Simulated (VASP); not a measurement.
# SrO: optical spectrum

Wanted: where SrO absorbs light, and how strongly it screens. The cell is of the rock-salt type, one of the forms listed for this formula. The start is a cell from a database of measured crystal structures.

Main program and level: VASP 6.6.1; PBE; plane waves and PAW (Sr_sv, O), in the first sound run; inputs show where later runs differ.

The database entry behind the starting cell differs from later determinations by our own check (about 0.5 % short), so it need not match the best structure at ambient conditions.

## 1. Set-up

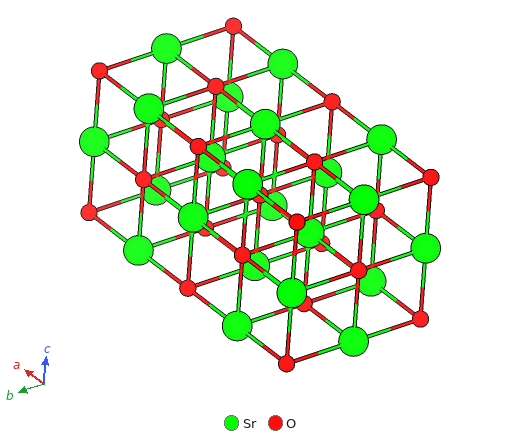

The cell as given, from a free direction (strontium green, oxygen red). 2×1×1 cells are drawn. This picture shows the conventional cell, with its axes. Some periodic images of atoms are drawn too.

Coordinates:

```xyz
2
Lattice="0.0000 2.5663 2.5663 2.5663 0.0000 2.5663 2.5663 2.5663 0.0000" Properties=species:S:1:pos:R:3 pbc="T T T"
Sr    2.5663    2.5663    2.5663
O     0.0000    0.0000    0.0000
```

## 2. Ground state

The ground state comes first.

The input, INCAR:

```
SYSTEM = SrO
PREC = Accurate
ENCUT = 520
EDIFF = 1E-07
NELM = 100
ISMEAR = 0
SIGMA = 0.05
LREAL = .FALSE.
ALGO = Normal
GGA = PE
NBANDS = 14
LORBIT = 11
LWAVE = .FALSE.
LCHARG = .FALSE.
KPAR = 4
```

The input, POSCAR:

```
SrO
1.0
    0.0000000000      2.5663000000      2.5663000000
    2.5663000000      0.0000000000      2.5663000000
    2.5663000000      2.5663000000      0.0000000000
Sr O
1 1
Direct
    0.5000000000      0.5000000000      0.5000000000
    0.0000000000      0.0000000000      0.0000000000
```

The input, KPOINTS:

```
Automatic mesh
0
Gamma
8 8 8
0 0 0
```

Potentials, in the order of the species: Sr_sv and O (PBE family, release 64).

Started as:

```sh
> mpirun -np 4 vasp_std
```

Output:

```text
[banner, memory and clock lines left out]
running    4 mpi-ranks, on    1 nodes
 distrk:  each k-point on    1 cores,    4 groups
 distr:  one band on    1 cores,    1 groups

 POSCAR found type information on POSCAR SrO
 POSCAR found :  2 types and       2 ions
 LDA part: xc-table for (Slater+PW92), standard interpolation
 POSCAR, INCAR and KPOINTS ok, starting setup
 FFT: planning ... GRIDC
 FFT: planning ... GRID_SOFT
 FFT: planning ... GRID
 WAVECAR not read
 entering main loop
       N       E                     dE             d eps       ncg     rms          rms(c)
DAV:   1     0.613163216771E+02    0.61316E+02   -0.78488E+03   812   0.107E+03
DAV:   2    -0.109658186702E+02   -0.72282E+02   -0.66319E+02  1188   0.219E+02
DAV:   3    -0.141664834461E+02   -0.32007E+01   -0.31843E+01  1074   0.396E+01
DAV:   4    -0.142404997689E+02   -0.74016E-01   -0.73998E-01  1060   0.388E+00
DAV:   5    -0.142412628665E+02   -0.76310E-03   -0.76310E-03   998   0.352E-01    0.166E+01
DAV:   6    -0.121742848011E+02    0.20670E+01   -0.72321E+00   842   0.209E+01    0.198E+01
DAV:   7    -0.120453091538E+02    0.12898E+00   -0.35561E-01   968   0.526E+00    0.114E+01
DAV:   8    -0.120345354588E+02    0.10774E-01   -0.12001E-01   956   0.360E+00    0.646E-01
DAV:   9    -0.120363740415E+02   -0.18386E-02   -0.63480E-03  1182   0.535E-01    0.238E-01
DAV:  10    -0.120368245849E+02   -0.45054E-03   -0.44911E-04   860   0.215E-01    0.113E-01
DAV:  11    -0.120369818585E+02   -0.15727E-03   -0.16437E-04   872   0.990E-02    0.379E-02
DAV:  12    -0.120369976366E+02   -0.15778E-04   -0.29963E-05   878   0.426E-02    0.410E-02
DAV:  13    -0.120369983502E+02   -0.71351E-06   -0.24912E-06   890   0.138E-02    0.266E-03
DAV:  14    -0.120369981612E+02    0.18897E-06   -0.14742E-07   976   0.301E-03    0.200E-03
DAV:  15    -0.120369981249E+02    0.36248E-07   -0.18774E-08   502   0.109E-03
   1 F= -.12036998E+02 E0= -.12036998E+02  d E =-.645303E-24
```

Elapsed: 6.6 s, on 4 MPI ranks of Intel Xeon Platinum 8488C (Sapphire Rapids), shared host; peak memory 0.61 GiB; 23 s of CPU time.

Lines that name or quote the potential files are left out of all logs, and their timing lines are given in words.

OUTCAR, selected parts (step 2):

```text
ion  position               nearest neighbor table
   1  0.500  0.500  0.500-   2 2.57   2 2.57   2 2.57   2 2.57   2 2.57   2 2.57
   2  0.000  0.000  0.000-   1 2.57   1 2.57   1 2.57   1 2.57   1 2.57   1 2.57

  LATTYP: Found a face centered cubic cell.
 ALAT       =     5.1326000000

 Subroutine GETGRP returns: Found 48 space group operations
 (whereof 48 operations were pure point group operations)

The static configuration has the point symmetry O_h .

 Found     29 irreducible k-points:

   k-points           NKPTS =     29   k-points in BZ     NKDIM =     29   number of bands    NBANDS=     14

   dimension x,y,z NGX =    28 NGY =   28 NGZ =   28
   dimension x,y,z NGXF=    56 NGYF=   56 NGZF=   56

   ENCUT  =  520.0 eV  38.22 Ry    6.18 a.u.   6.75  6.75  6.75*2*pi/ulx,y,z

   NELECT =      16.0000    total number of electrons

 k-points in reciprocal lattice and weights: Automatic mesh
   0.00000000  0.00000000  0.00000000       0.002
   0.12500000  0.00000000  0.00000000       0.016
   0.25000000  0.00000000  0.00000000       0.016
   0.37500000  0.00000000  0.00000000       0.016
   0.50000000  0.00000000  0.00000000       0.008
   0.12500000  0.12500000  0.00000000       0.012
   0.25000000  0.12500000  0.00000000       0.047
   0.37500000  0.12500000  0.00000000       0.047
   0.50000000  0.12500000  0.00000000       0.047
[...]
-0.37500000  0.50000000  0.12500000       0.023
  -0.25000000  0.50000000  0.25000000       0.012

 average (electrostatic) potential at core
       1 -36.4297       2 -70.7012

 E-fermi :   2.0323

 k-point     1 :       0.0000    0.0000    0.0000
  band No.  band energies     occupation
    ...
      4     -12.3125      2.00000
      5     -12.3125      2.00000
      6       1.6895      2.00000
      7       1.6895      2.00000
      8       1.6895      2.00000
      9       5.7121      0.00000
     10       7.9120      0.00000
     11       7.9120      0.00000
     12       7.9120      0.00000
     13      10.0921      0.00000
    ...

 k-point     2 :       0.1250    0.0000    0.0000
  band No.  band energies     occupation
    ...
      4     -12.3248      2.00000
      5     -11.9948      2.00000
      6       1.2361      2.00000
      7       1.4903      2.00000
      8       1.4903      2.00000
      9       6.4110      0.00000
     10       7.7635      0.00000
     11       8.2195      0.00000
     12       8.2195      0.00000
     13      10.5032      0.00000
    ...

 k-point     3 :       0.2500    0.0000    0.0000
  band No.  band energies     occupation
    ...
      4     -12.3543      2.00000
      5     -11.5396      2.00000
      6       0.4074      2.00000
      7       1.0608      2.00000
      8       1.0608      2.00000
      9       7.6954      0.00000
     10       7.9599      0.00000
     11       9.0542      0.00000
     12       9.0542      0.00000
     13      11.5301      0.00000
    ...

  Total        0.8274715      0.8274715      0.8274715      0.0000000      0.0000000     -0.0000000
  in kB       39.2203404     39.2203404     39.2203404      0.0000000      0.0000000     -0.0000000
  external PRESSURE =      39.2203404 kB  Pullay stress =       0.0000000 kB

  energy-cutoff  :      520.00
  volume of cell :       33.80
      direct lattice vectors                 reciprocal lattice vectors
     0.000000000  2.566300000  2.566300000    -0.194833028  0.194833028  0.194833028
     2.566300000  0.000000000  2.566300000     0.194833028 -0.194833028  0.194833028
     2.566300000  2.566300000  0.000000000     0.194833028  0.194833028 -0.194833028

 POSITION                                       TOTAL-FORCE (eV/Angst)
 -----------------------------------------------------------------------------------
      2.56630      2.56630      2.56630        -0.000000     -0.000000     -0.000000
      0.00000      0.00000      0.00000         0.000000      0.000000      0.000000
 -----------------------------------------------------------------------------------
    total drift:                                0.000000      0.000000      0.000000

  FREE ENERGIE OF THE ION-ELECTRON SYSTEM (eV)
  ---------------------------------------------------
  free  energy   TOTEN  =       -12.0369981249 eV

  energy  without entropy=      -12.0369981249  energy(sigma->0) =      -12.03699812

 total charge
# of ion       s       p       d       tot
------------------------------------------
    1        2.017   5.816   0.261   8.094
    2        1.552   3.426   0.000   4.978
--------------------------------------------------
tot          3.570   9.242   0.261  13.072

[... 3 further parts left out ...]
```

The gap is read on the k-mesh alone, so it is an upper bound where the band edges lie off the mesh.

Numbers from this step:

* free energy (TOTEN): -12.04 eV
* Fermi energy: 2.032 eV
* pressure: 3.922 GPa
* gap on the k-mesh: 3.261 eV
* least direct gap on the k-mesh: 3.346 eV

The cell has a gap of 3.26 eV on this mesh and a pressure of +3.9 GPa, which holds the misfit of the given cell and coordinates with this functional, and any error of cutoff, mesh and data sets. Spin-orbit coupling is left out, which can shift or reorder these edges.

## 3. Spectrum

LOPTICS sums the direct transitions; the mesh is finer and NBANDS larger than for the ground state.

Edit INCAR of step 2 so:

```diff
@@ -10,4 +10,3 @@
 GGA = PE
-NBANDS = 14
-LORBIT = 11
+NBANDS = 24
 LWAVE = .FALSE.
@@ -15 +14,4 @@
 KPAR = 4
+LOPTICS = .TRUE.
+NEDOS = 2000
+CSHIFT = 0.15
```

POSCAR is that of step 2.

The input, KPOINTS:

```
Automatic mesh
0
Gamma
12 12 12
0 0 0
```

Started as:

```sh
> mpirun -np 4 vasp_std
```

Output:

```text
[... set-up lines as in an earlier step ...]
 entering main loop
       N       E                     dE             d eps       ncg     rms          rms(c)
DAV:   1     0.644749249335E+02    0.64475E+02   -0.70000E+03  3464   0.630E+02
DAV:   2    -0.112575150052E+02   -0.75732E+02   -0.71883E+02  4384   0.170E+02
DAV:   3    -0.141707258359E+02   -0.29132E+01   -0.28732E+01  5192   0.253E+01
DAV:   4    -0.142405405748E+02   -0.69815E-01   -0.69803E-01  3824   0.284E+00
DAV:   5    -0.142412508692E+02   -0.71029E-03   -0.71029E-03  4328   0.274E-01    0.166E+01
DAV:   6    -0.121837852357E+02    0.20575E+01   -0.26750E+00  3704   0.122E+01    0.202E+01
DAV:   7    -0.120463903179E+02    0.13739E+00   -0.13723E-01  3920   0.294E+00    0.112E+01
DAV:   8    -0.120339080944E+02    0.12482E-01   -0.12547E-01  5064   0.223E+00    0.113E+00
DAV:   9    -0.120363140123E+02   -0.24059E-02   -0.52964E-03  4312   0.316E-01    0.339E-01
DAV:  10    -0.120368708488E+02   -0.55684E-03   -0.54558E-04  4072   0.149E-01    0.670E-02
DAV:  11    -0.120369790941E+02   -0.10825E-03   -0.86141E-05  4200   0.512E-02    0.399E-02
DAV:  12    -0.120369935826E+02   -0.14488E-04   -0.14715E-05  4104   0.233E-02    0.953E-03
DAV:  13    -0.120369938336E+02   -0.25100E-06   -0.49984E-07  3960   0.422E-03    0.510E-03
DAV:  14    -0.120369940283E+02   -0.19469E-06   -0.23322E-07  4128   0.272E-03    0.326E-03
DAV:  15    -0.120369939502E+02    0.78052E-07   -0.80996E-09  2648   0.108E-03
   1 F= -.12036994E+02 E0= -.12036994E+02  d E =-.969993E-11
 optical routines
 imaginary and real dielectric function
 recalculating local potential from charge density
 direction            1
 direction            2
 direction            3
```

It took 18 s on 4 MPI ranks; peak memory 0.96 GiB.

Parts of OUTCAR (step 3):

```text
The static configuration has the point symmetry O_h .

 Found     72 irreducible k-points:

   k-points           NKPTS =     72   k-points in BZ     NKDIM =     72   number of bands    NBANDS=     24

   NELECT =      16.0000    total number of electrons

 E-fermi :   1.8860

 k-point     2 :       0.0833    0.0000    0.0000
  band No.  band energies     occupation
    ...
      4     -12.3181      2.00000
      5     -12.1466      2.00000
      6       1.4689      2.00000
      7       1.5966      2.00000
      8       1.5966      2.00000
      9       6.0429      0.00000
     10       7.8311      0.00000
     11       8.0504      0.00000
     12       8.0504      0.00000
     13      10.2801      0.00000
    ...

 k-point     3 :       0.1667    0.0000    0.0000
  band No.  band energies     occupation
    ...
      4     -12.3335      2.00000
      5     -11.8350      2.00000
      6       0.9653      2.00000
      7       1.3577      2.00000
      8       1.3577      2.00000
      9       6.8659      0.00000
     10       7.7141      0.00000
     11       8.4492      0.00000
     12       8.4492      0.00000
     13      10.7958      0.00000
    ...

  Total        0.8272490      0.8272490      0.8272490      0.0000000     -0.0000000      0.0000000
  in kB       39.2097930     39.2097930     39.2097930      0.0000000     -0.0000000      0.0000000
  external PRESSURE =      39.2097930 kB  Pullay stress =       0.0000000 kB

 POSITION                                       TOTAL-FORCE (eV/Angst)
 -----------------------------------------------------------------------------------
      2.56630      2.56630      2.56630         0.000000      0.000000      0.000000
      0.00000      0.00000      0.00000        -0.000000     -0.000000     -0.000000
 -----------------------------------------------------------------------------------
    total drift:                                0.000000      0.000000      0.000000

  FREE ENERGIE OF THE ION-ELECTRON SYSTEM (eV)
  ---------------------------------------------------
  free  energy   TOTEN  =       -12.0369939502 eV

  energy  without entropy=      -12.0369939502  energy(sigma->0) =      -12.03699395

 plasma frequency squared (from intraband transitions) (eV^2)
  --------------------------------------------------------------------------------------
       0.000      -0.000       0.000
      -0.000       0.000      -0.000
      -0.000      -0.000       0.000

[... 7 parts as in an earlier step ...]

[... 5 further parts left out ...]
```

These are independent-particle spectra without excitons or local fields, and fine structure depends on the mesh and on CSHIFT.

This step gave:

```
Fermi energy : 1.886 eV
pressure     : 3.921 GPa
```

The imaginary dielectric function, xx has structure finer than the step of the table below, so its rows give means over 2 eV, whole bins alone (the curve runs from 0 to 25.0 eV). Peaks (eV: height): 7.6: 3.80, 9.3: 5.28, 13.5: 1.65, 23.3: 3.44.

Absorption under the direct gap is the tail of the CSHIFT broadening, and fine structure depends on the mesh. The imaginary dielectric function, xx by photon energy; means over each step:

| photon energy (eV) | imaginary dielectric function, xx |
| --- | --- |
| 2 | 0.0561 |
| 4 | 1.22 |
| 6 | 2.67 |
| 8 | 3.43 |
| 10 | 3.77 |
| 12 | 1.35 |
| 14 | 1.24 |
| 16 | 0.574 |
| 18 | 1.35 |
| 20 | 1.69 |
| 22 | 2.11 |

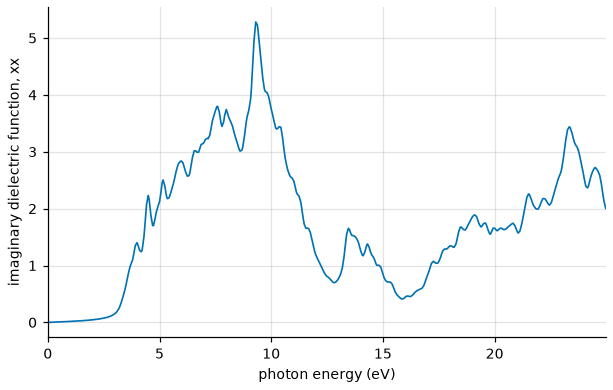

Imaginary dielectric function, xx, plotted against photon energy.

The real dielectric function, xx by photon energy:

```
photon energy (eV)  real dielectric function, xx
                 0                          3.92
                 1                          3.98
                 2                          4.18
                 3                          4.71
                 4                          4.97
                 5                          4.85
                 6                          4.06
                 7                          3.75
                 8                          2.74
                 9                          3.00
                10                         0.383
                11                        -0.149
                12                        0.0107
                13                          1.17
                14                         0.740
                15                         0.673
                16                          1.35
                17                          2.02
                18                          1.92
                19                          1.72
                20                          1.44
                21                          1.46
                22                          1.42
                23                          1.51
                24                        -0.272
```

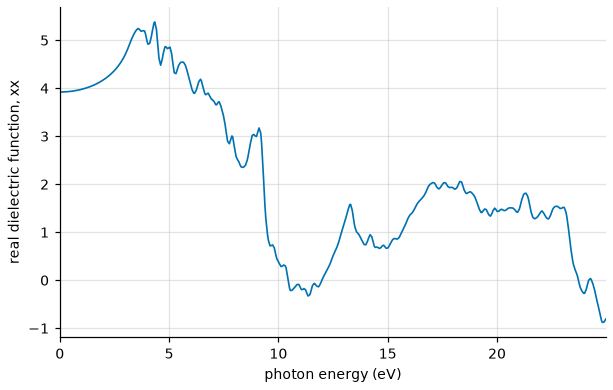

Real dielectric function, xx, plotted against photon energy.

(Part 1 of 3 ends here.)

[Lines on the potential files, build, host, timing and source positions are cut from VASP's logs without a mark.]

[Logs are printed without paths, hosts, clocks, repeated set-up lines and the standing remarks that a program may print on its own settings, such as how far it seeks lower states.]

[Hosts, paths, dates, database ids (printed as entryN), source tags and the programs' standing remarks are cut or masked in the printed files.]
